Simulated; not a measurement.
# Zr₃P seen along its three axes

Zr₃P (space group P4₂/n, No. 86), with a = 10.843 Å and c = 5.372 Å. Cell and atoms were relaxed with r²SCAN.

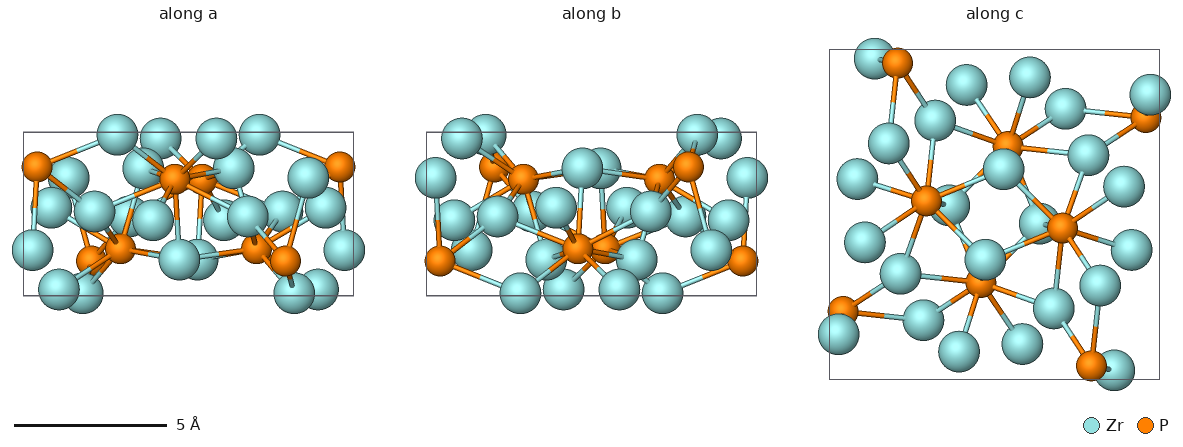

Down c the outline of the cell is a square, 10.84 Å on a side. The other two views show the cell's height c = 5.37 Å.

The run says nothing on whether this crystal structure is the stable one.

The run (cell relaxation, r2SCAN, Zr3P, 32 atoms, k-mesh 4×4×7, cutoff 500 eV) took 4.8 min on 4 threads of Intel Xeon Platinum 8375C at 2.90GHz (Ice Lake), shared host.
